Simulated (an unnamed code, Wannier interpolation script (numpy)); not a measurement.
## LaSe: Hall response at cheaper and tighter settings

Cheaper and tighter settings are run for LaSe. Which results move, and what do they cost?

Method: PBEsol, plane waves, spinors with spin–orbit coupling; Wannier interpolation on the unnamed code's states.

### 1. Starting point

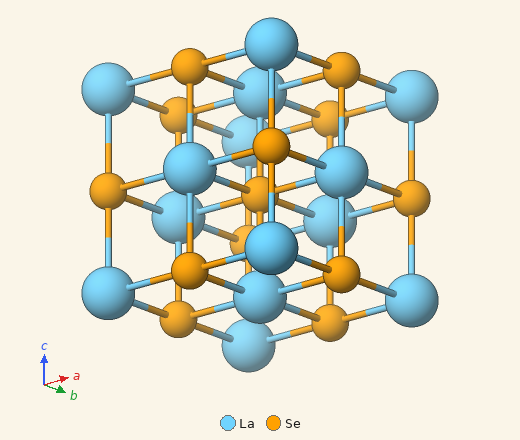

The starting structure, seen from a free direction (lanthanum blue, selenium orange). This picture shows the conventional cell, with its axes. Some periodic images of atoms are drawn too.

The cell is taken from the Crystallography Open Database. 

### 2. Self-consistent run, the unnamed code

A spin Hall current needs spin–orbit coupling here, so the states are spinors from the start. The run fixes the density and the energy scale for the windows of the Wannier step. A path through the zone is solved too, as a test for the model.

The input, input.yaml:

```yaml
crystal:
  lattice:
    - [0.0, 3.03, 3.03]
    - [3.03, 0.0, 3.03]
    - [3.03, 3.03, 0.0]
  atoms:
    - { symbol: La, position: [0.0, 0.0, 0.0] }
    - { symbol: Se, position: [0.5, 0.5, 0.5] }
kpoints:
  mp_grid: { grid: [5, 5, 5] }
  band_path:
    path:
      - [0.0, 0.0, 0.0]
      - [0.5, 0.0, 0.5]
      - [0.625, 0.25, 0.625]
      - [0.375, 0.375, 0.75]
      - [0.0, 0.0, 0.0]
      - [0.5, 0.5, 0.5]
    npoints: 15
scf:
  occupations: { method: fermi_dirac, width: 0.05 }
  n_extra_bands: 27
  max_iter: 120
hamiltonian:
  xc: pbesol
magnetization:
  noncollinear: true
  spin_orbit: true
output:
  write_bands: true
  eigenvalues: true
checkpoint:
  write: ck
```

Started as:

```console
$ dft run input.yaml --threads 4 --pin off --max-ram 9216MiB --backend cpu --events-out ev --progress --plain --runs-dir out
```

Numbers of over 12 decimals in the logs are rounded to 6 here.

The program printed:

```text
scf.n_extra_bands = 27 over 27 filled bands (N_el = 27.0): the run solves 54 bands
Engine: dft, x86_64-unknown-linux-gnu
Pseudopotentials: kind: paw_fr
Pseudopotential: La, paw_fr, valence charge 11, recommended cutoff 420 eV (normal), La.paw#standard-fr
Pseudopotential: Se, paw_fr, valence charge 16, recommended cutoff 420 eV (normal), Se.paw#standard-fr
Functional definition: PBEsol
[...]
k-point 0: bands = [... 23 lower, 9.2655, 9.2655, 9.2655, 12.1122, 12.1122, 12.1122, 12.1122, 12.2028, ... 23 higher]
  k-point 1: bands = [... 23 lower, 8.3652, 8.5409, 8.5409, 12.1389, 12.1389, 12.6121, 12.6121, 12.6520, ... 23 higher]
  k-point 2: bands = [... 23 lower, 7.6075, 7.7697, 7.7697, 12.7708, 12.7708, 13.2745, 13.2745, 13.3056, ... 23 higher]
  k-point 9: bands = [... 23 lower, 8.0532, 8.4217, 8.4217, 11.9923, 11.9923, 13.0750, 13.0750, 13.4365, ... 23 higher]
[key lines of the parts left out:]
SCF converged after 9 iterations
Magnetization: |M| = 0.0000 μB,  M = (+0.0000, +0.0000, +0.0000) μB
Free energy (F): -11594.919037 eV
Fermi energy:    12.006776 eV
```

Run time: 5.4 s. Hardware: 4 threads of Intel Xeon Platinum 8488C (Sapphire Rapids), shared host; peak memory 0.71 GiB.

Read from the output:

```
Fermi energy : 12.01 eV
```

The run, held to time reversal, converged; its Fermi energy lies at 12.01 eV on this program's zero.

### 3. Wannier functions

The dense sums are done on a tight-binding model made from this coarse mesh. The frozen window covers the Fermi energy, where the model has to be best; the outer window reaches high to give the trial orbitals states to project on.

Trial orbitals: La 6s, La 5d, La 4f, Se 4s and Se 4p (34 spinor functions). The windows are counted from the Fermi energy of the run before: outer to 12.3 eV above it, frozen to 2.0 eV.

input.yaml, the sections that differ from step 2:

```yaml
kpoints:
  mp_grid: { grid: [5, 5, 5] }
checkpoint:
  read: ck
output:
  wannier:
    kmesh: [3, 3, 3]
    projections:
      - { species: La, l: s, shell: 6 }
      - { species: La, l: d, shell: 5 }
      - { species: La, l: f, shell: 4 }
      - { species: Se, l: s, shell: 4 }
      - { species: Se, l: p, shell: 4 }
    seedname: w
    disentanglement:
      window: [-2.24, 24.28]
      frozen_window: [-2.24, 14.01]
      conv_tol: 1.0e-07
      mix: 1.0
    minimise: true
    conv_tol: 1.0e-05
    max_iter: 1500
    write_tb: true
# crystal, scf, hamiltonian, magnetization: as in step 2
```

The program printed:

```text
La: projections on atomic orbitals take those of the free atom [Kr 4d10] 4f0 5s2 5p6 5d1 6s2, of charge +0.00 (hamiltonian.pseudopotentials.projection_atoms); the dataset's partial waves leave at most 8.5e-6 of an orbital's norm unspanned inside its sphere
[...]
Crystal: 2 atoms, lattice volume = 55.636 Å³
Basis set: ecut = 420 eV, 1067 PW (Γ)
[...]
WARN: <dir> 372 periodic images of 364 elements of H(R) lie 4.88e-4 to 1.95e-3 Å beyond their element's nearest image, near the 9.77e-4 Å window within which an element is shared among its images; whether they share it moves the interpolated H(k) by 2.0e-1 eV (Frobenius norm, root mean square over the Brillouin zone); at the model's own mesh points H(k) does not change
[key lines of the parts left out:]
SCF converged after 3 iterations
Magnetization: |M| = 0.0000 μB,  M = (+0.0000, +0.0000, +0.0000) μB
Free energy (F): -11594.919037 eV
Fermi energy:    12.006832 eV
```

It took 5.3 s on 4 threads; peak memory 0.68 GiB.

This step gave:

* gauge-invariant spread: 38.66 Å²
* total spread: 46.56 Å²
* line searches of the spread: 60
* subspace iterations: 21
* mean miss of frozen states between mesh points: 0.006578 eV

### 4. Berry-phase sums

The spin Berry curvature peaks sharply where spin–orbit coupling splits states near the Fermi energy, so the sum is repeated on finer meshes, and a temperature smooths the occupation step.

A script picks the subspace from the projections, lowers the spread by a short descent, and takes spin and orbital operators from the orthonormalised projections. Pairs of states closer than 0.02 eV are damped in the spin and orbital sums (the key broadening serves the optics alone). Meshes are rounded to multiples of the Wannier mesh, and the results are averaged over the point group, which imposes its zeros and equalities. The tops of the windows are set anew from the energies on the Wannier mesh. 

The input, berry.in:

```
seed = w
model = projections
fermi_energy = 12.00678
temperature = 300
threads = 4
electrons = 9
meshes = 27 27 27  60 60 60  90 90 90
reduce_mesh = true
outer_window = -2.24 23.93
frozen_window = -2.24 14.01
subspace_iterations = 15
spread_steps = 150
start = atomic
broadening = 0.05
bands_file = bands.tsv
path = 0 0 0  0.5 0 0.5  0.625 0.25 0.625  0.375 0.375 0.75  0 0 0  0.5 0.5 0.5
check_window = 1.5
```

Started as:

```console
$ python berry.py berry.in
```

The program printed:

```text
Wannier interpolation of Berry-phase quantities

 bands 62, functions 34, k-points 27 (3 3 3), neighbours 8
 states in the outer window: 36 to 42; frozen: 22 to 28
 subspace: Omega_I = 39.3875 A^2 after 15 iterations; least singular value of the projections 6.55e-02; spread descent 150 steps; share on the trial orbitals 0.9612
 total spread 55.5060 A^2
   n      centre (A)                     spread (A^2)
   1   -1.4859   -1.4839   -1.5386     3.9414
   2    1.4859    1.4839    1.5386     3.9414
   3   -0.0032   -0.0032    0.0011     2.1467
   4    0.0032    0.0032   -0.0011     2.1467
   5    0.1025    0.0292   -0.0106     2.7375
   6   -0.1025   -0.0292    0.0106     2.7375
[...]
sums are averaged over 96 operations of the point group (48 with time reversal)
 Fermi level of the model for 9 electrons at 300 K: 12.0232 eV (+16 meV from the typed one)

 bands on the path within 1.5 eV of the Fermi level: miss against the run's own, r.m.s. 53.4 meV, largest 250 meV (1142 levels)
 model ready after 8 s

 anomalous Hall conductivity at the Fermi level (S/cm)
   mesh            T = 0: yz          zx          xy    |  T: yz          zx          xy       seconds   points summed
   27   27   27          0.0         0.0         0.0  |         0.0         0.0         0.0      12.7     19683
   60   60   60          0.0         0.0         0.0  |         0.0         0.0         0.0       4.7      6912
   90   90   90          0.0         0.0         0.0  |         0.0         0.0         0.0      13.0     20304
 mesh 27 27 27: spin Hall z:xy x:yz y:zx     -61.0     -61.0     -61.0; orbital     484.7     484.7     484.7; Nernst   0.000   0.000   0.000
 mesh 60 60 60: spin Hall z:xy x:yz y:zx     -93.5     -93.5     -93.5; orbital     502.4     502.4     502.4; Nernst   0.000   0.000   0.000
 mesh 90 90 90: spin Hall z:xy x:yz y:zx     -93.4     -93.4     -93.4; orbital     502.7     502.7     502.7; Nernst   0.000   0.000   0.000
 largest part removed by the averaging on the shifted mesh 27 27 27 (noise of model and mesh): ahc 0, shc 22, ohc 64

 at the Fermi level, T = 300 K: states below 9.000, density of states 1.580 /eV a cell
[...]
plasma energies xx yy zz (eV):    5.503    5.503    5.503
[...]
spin Hall conductivity ((hbar/e) S/cm); rows current, columns field
   x         0.0        0.0        0.0
             0.0        0.0      -93.4
             0.0       93.4        0.0
   y         0.0        0.0       93.4
             0.0        0.0        0.0
           -93.4        0.0        0.0
   z         0.0      -93.4        0.0
            93.4        0.0        0.0
             0.0        0.0        0.0
 orbital (atom-centred) Hall conductivity ((hbar/e) S/cm); rows current, columns field
   x         0.0        0.0        0.0
             0.0        0.0      502.7
             0.0     -502.7        0.0
   y         0.0        0.0     -502.7
             0.0        0.0        0.0
           502.7        0.0        0.0
   z         0.0      502.7        0.0
          -502.7        0.0        0.0
             0.0        0.0        0.0
[...]
done after 38 s
```

Run time: 38 s. Hardware: 4 threads; peak memory 0.2 GiB; 2.3 min of CPU time.

The model misses the run's bands near the Fermi energy by more than 50 meV r.m.s. or 400 meV, so its sums are not taken as properties.

Numbers from this step:

- least singular value of the projections: 0.06552
- miss along the path near the Fermi energy, r.m.s.: 0.05343 eV
- miss along the path near the Fermi energy, largest: 0.2502 eV

### 5. SCF on spinors, the unnamed code

The chain is run anew with the self-consistent mesh, the Wannier mesh and the top of the frozen window raised together, so their effects aren't told apart.

input.yaml, the sections that differ from step 3:

```yaml
kpoints:
  mp_grid: { grid: [6, 6, 6] }
  band_path:
    path:
      - [0.0, 0.0, 0.0]
      - [0.5, 0.0, 0.5]
      - [0.625, 0.25, 0.625]
      - [0.375, 0.375, 0.75]
      - [0.0, 0.0, 0.0]
      - [0.5, 0.5, 0.5]
    npoints: 15
output:
  write_bands: true
  eigenvalues: true
checkpoint:
  write: ck
# crystal, scf, hamiltonian, magnetization: as in step 3
```

Started as:

```console
$ dft run input.yaml --threads 4 --pin off --max-ram 9216MiB --backend cpu --events-out ev --progress --plain --runs-dir out
```

The program printed:

```text
[...]
Crystal: 2 atoms, lattice volume = 55.636 Å³
Basis set: ecut = 420 eV, 1067 PW (Γ)
Bands: 54, of which v1, the nominal top of the filled ones, is band 27 counted from 1 (26 counted from 0)
Symmetry: 48 space group operations + 48 with time reversal
[...]
k-points: 16 of 216
Projection manifold: j_resolved (fully-relativistic pseudo-atomic orbitals)
[...]
k-point 0: bands = [... 23 lower, 9.2663, 9.2663, 9.2663, 12.1110, 12.1110, 12.1110, 12.1110, 12.2018, ... 23 higher]
  k-point 1: bands = [... 23 lower, 8.5449, 8.7118, 8.7118, 12.1063, 12.1063, 12.4740, 12.4740, 12.5182, ... 23 higher]
  k-point 2: bands = [... 23 lower, 7.7882, 7.9564, 7.9564, 12.4984, 12.4984, 13.1260, 13.1260, 13.1593, ... 23 higher]
  k-point 15: bands = [... 23 lower, 8.3016, 8.5166, 8.5166, 11.5233, 11.5233, 13.1600, 13.1600, 13.4510, ... 23 higher]
[key lines of the parts left out:]
SCF converged after 9 iterations
Magnetization: |M| = 0.0000 μB,  M = (+0.0000, +0.0000, +0.0000) μB
Free energy (F): -11594.927360 eV
Fermi energy:    12.121692 eV
```

Run time: 5.9 s. Hardware: 4 threads; peak memory 0.71 GiB.

This step gave:

| Item | Value |
| --- | --- |
| Fermi energy | 12.12 eV |

The run, held to time reversal, converged; its Fermi energy lies at 12.12 eV on this program's zero.

Against the run before, the free energy moves by -4.2 meV an atom.

### 6. Overlaps and projections

The Wannier step is made anew for this run.

Trial orbitals: La 6s, La 5d, La 4f, Se 4s and Se 4p (34 spinor functions). The windows are counted from the Fermi energy of the run before: outer to 12.2 eV above it, frozen to 1.9 eV.

input.yaml, the sections that differ from step 5:

```yaml
kpoints:
  mp_grid: { grid: [6, 6, 6] }
checkpoint:
  read: ck
output:
  wannier:
    kmesh: [4, 4, 4]
    projections:
      - { species: La, l: s, shell: 6 }
      - { species: La, l: d, shell: 5 }
      - { species: La, l: f, shell: 4 }
      - { species: Se, l: s, shell: 4 }
      - { species: Se, l: p, shell: 4 }
    seedname: w
    disentanglement: { window: [-2.23, 24.27], frozen_window: [-2.23, 14.01] }
# crystal, scf, hamiltonian, magnetization: as in step 5
```

The program printed:

```text
[...]
Crystal: 2 atoms, lattice volume = 55.636 Å³
Basis set: ecut = 420 eV, 1067 PW (Γ)
Bands: 54, of which v1, the nominal top of the filled ones, is band 27 counted from 1 (26 counted from 0)
Symmetry: 48 space group operations + 48 with time reversal
[...]
k-points: 16 of 216
Projection manifold: j_resolved (fully-relativistic pseudo-atomic orbitals)
[...]
k-point 0: bands = [... 23 lower, 9.2663, 9.2663, 9.2663, 12.1110, 12.1110, 12.1110, 12.1110, 12.2018, ... 23 higher]
  k-point 1: bands = [... 23 lower, 8.5449, 8.7118, 8.7118, 12.1063, 12.1063, 12.4740, 12.4740, 12.5182, ... 23 higher]
  k-point 2: bands = [... 23 lower, 7.7881, 7.9564, 7.9564, 12.4985, 12.4985, 13.1260, 13.1260, 13.1594, ... 23 higher]
  k-point 15: bands = [... 23 lower, 8.3016, 8.5166, 8.5166, 11.5233, 11.5233, 13.1600, 13.1600, 13.4511, ... 23 higher]
[key lines of the parts left out:]
SCF converged after 2 iterations
Magnetization: |M| = 0.0000 μB,  M = (+0.0000, +0.0000, +0.0000) μB
Free energy (F): -11594.927360 eV
Fermi energy:    12.121714 eV
```

Elapsed: 6.6 s, on 4 threads; peak memory 0.74 GiB; 20 s of CPU time.

The run wrote the overlaps, projections and energies for the next step.

### 7. Berry-phase sums

The script again builds its own model from the overlaps and sums it.

The input, berry.in:

```
seed = w
model = projections
fermi_energy = 12.12169
temperature = 300
threads = 4
electrons = 9
meshes = 28 28 28  60 60 60  88 88 88
reduce_mesh = true
outer_window = -2.23 23.83
frozen_window = -2.23 14.26
subspace_iterations = 15
spread_steps = 150
start = atomic
broadening = 0.05
bands_file = bands.tsv
path = 0 0 0  0.5 0 0.5  0.625 0.25 0.625  0.375 0.375 0.75  0 0 0  0.5 0.5 0.5
check_window = 1.5
```

Started as:

```console
$ python berry.py berry.in
```

The program printed:

```text
Wannier interpolation of Berry-phase quantities

 bands 64, functions 34, k-points 64 (4 4 4), neighbours 8
 states in the outer window: 36 to 44; frozen: 22 to 28
 subspace: Omega_I = 47.7195 A^2 after 15 iterations; least singular value of the projections 3.18e-01; spread descent 22 steps; share on the trial orbitals 0.9924
 total spread 60.2908 A^2
   n      centre (A)                     spread (A^2)
   1    0.0000    0.0000    0.0000     4.7099
   2    0.0000    0.0000    0.0000     4.7099
   3    0.0000    0.0000    0.0000     2.3292
   4    0.0000    0.0000    0.0000     2.3292
   5    0.0000    0.0000    0.0000     2.7210
   6    0.0000    0.0000    0.0000     2.7210
[...]
sums are averaged over 96 operations of the point group (48 with time reversal)
 Fermi level of the model for 9 electrons at 300 K: 11.9932 eV (-129 meV from the typed one)

 bands on the path within 1.5 eV of the Fermi level: miss against the run's own, r.m.s. 51.8 meV, largest 206 meV (1140 levels)
 model ready after 7 s

 anomalous Hall conductivity at the Fermi level (S/cm)
   mesh            T = 0: yz          zx          xy    |  T: yz          zx          xy       seconds   points summed
   28   28   28          0.0         0.0         0.0  |         0.0         0.0         0.0      14.1     21952
   60   60   60          0.0         0.0         0.0  |         0.0         0.0         0.0       5.2      7680
   88   88   88          0.0         0.0         0.0  |         0.0         0.0         0.0      13.7     20992
 mesh 28 28 28: spin Hall z:xy x:yz y:zx     -38.8     -38.8     -38.8; orbital     472.1     472.1     472.1; Nernst   0.000   0.000   0.000
 mesh 60 60 60: spin Hall z:xy x:yz y:zx     -38.8     -38.8     -38.8; orbital     472.2     472.2     472.2; Nernst   0.000   0.000   0.000
 mesh 88 88 88: spin Hall z:xy x:yz y:zx     -38.7     -38.7     -38.7; orbital     472.2     472.2     472.2; Nernst   0.000   0.000   0.000
 largest part removed by the averaging on the shifted mesh 28 28 28 (noise of model and mesh): ahc 0, shc 0, ohc 1

 at the Fermi level, T = 300 K: states below 8.999, density of states 1.204 /eV a cell
[...]
plasma energies xx yy zz (eV):    5.666    5.666    5.666
[...]
spin Hall conductivity ((hbar/e) S/cm); rows current, columns field
   x         0.0        0.0        0.0
             0.0        0.0      -38.7
             0.0       38.7        0.0
   y         0.0        0.0       38.7
             0.0        0.0        0.0
           -38.7        0.0        0.0
   z         0.0      -38.7        0.0
            38.7        0.0        0.0
             0.0        0.0        0.0
 orbital (atom-centred) Hall conductivity ((hbar/e) S/cm); rows current, columns field
   x         0.0        0.0        0.0
             0.0        0.0      472.2
             0.0     -472.2        0.0
   y         0.0        0.0     -472.2
             0.0        0.0        0.0
           472.2        0.0        0.0
   z         0.0      472.2        0.0
          -472.2        0.0        0.0
             0.0        0.0        0.0
[...]
done after 40 s
```

It took 41 s on 4 threads; peak memory 0.35 GiB.

The model misses the run's bands near the Fermi energy by more than 50 meV r.m.s. or 400 meV, so its sums are not taken as properties.

Read from the output:

```yaml
least_singular_value_of_the_projections: 0.3176
miss_along_the_path_near_the_fermi_energy_r_m_s: 0.05176 eV
miss_along_the_path_near_the_fermi_energy_largest: 0.2056 eV
```

### 8. SCF on spinors, the unnamed code

The chain is run anew with the self-consistent mesh, the Wannier mesh and the top of the frozen window raised together, so their effects aren't told apart.

input.yaml, the sections that differ from step 6:

```yaml
kpoints:
  mp_grid: { grid: [8, 8, 8] }
  band_path:
    path:
      - [0.0, 0.0, 0.0]
      - [0.5, 0.0, 0.5]
      - [0.625, 0.25, 0.625]
      - [0.375, 0.375, 0.75]
      - [0.0, 0.0, 0.0]
      - [0.5, 0.5, 0.5]
    npoints: 15
output:
  write_bands: true
  eigenvalues: true
checkpoint:
  write: ck
# crystal, scf, hamiltonian, magnetization: as in step 6
```

Started as:

```console
$ dft run input.yaml --threads 4 --pin off --max-ram 9216MiB --backend cpu --events-out ev --progress --plain --runs-dir out
```

The program printed:

```text
[...]
Crystal: 2 atoms, lattice volume = 55.636 Å³
Basis set: ecut = 420 eV, 1067 PW (Γ)
Bands: 54, of which v1, the nominal top of the filled ones, is band 27 counted from 1 (26 counted from 0)
Symmetry: 48 space group operations + 48 with time reversal
[...]
k-points: 29 of 512
Projection manifold: j_resolved (fully-relativistic pseudo-atomic orbitals)
[...]
k-point 0: bands = [... 23 lower, 9.2665, 9.2665, 9.2665, 12.1128, 12.1128, 12.1128, 12.1128, 12.2034, ... 23 higher]
  k-point 1: bands = [... 23 lower, 8.7805, 8.9179, 8.9179, 12.1003, 12.1003, 12.3288, 12.3288, 12.3804, ... 23 higher]
  k-point 2: bands = [... 23 lower, 8.1203, 8.2968, 8.2968, 12.2323, 12.2323, 12.8286, 12.8286, 12.8645, ... 23 higher]
  k-point 28: bands = [... 23 lower, 8.3072, 8.3943, 8.3943, 12.4731, 12.4731, 12.5129, 12.5129, 13.4713, ... 23 higher]
[key lines of the parts left out:]
SCF converged after 9 iterations
Magnetization: |M| = 0.0000 μB,  M = (+0.0000, +0.0000, +0.0000) μB
Free energy (F): -11594.904391 eV
Fermi energy:    12.012786 eV
```

Elapsed: 6.9 s, on 4 threads; peak memory 0.73 GiB; 25 s of CPU time.

Numbers from this step:

| Quantity | Value |
| --- | --- |
| Fermi energy | 12.01 eV |

The run, held to time reversal, converged; its Fermi energy lies at 12.01 eV on this program's zero.

Against the run before, the free energy moves by 11 meV an atom.

(Continued in part 2 of 2.)

[Logs and program files are shortened in this print: banners, set-up blocks, solver, clock and traceback lines can be left out without a mark of their own.]

[Logs are printed without paths, hosts, clocks, repeated set-up lines and the standing remarks that a program may print on its own settings, such as how far it seeks lower states.]

[Hosts, paths, dates, database ids (printed as entryN), source tags and the programs' standing remarks are cut or masked in the printed files.]

[Where a cell is said to come from a database of computed structures, the database is the Materials Project.]

[Lattice constants of own cells that a recipe calls measured were typed without a cited source.]
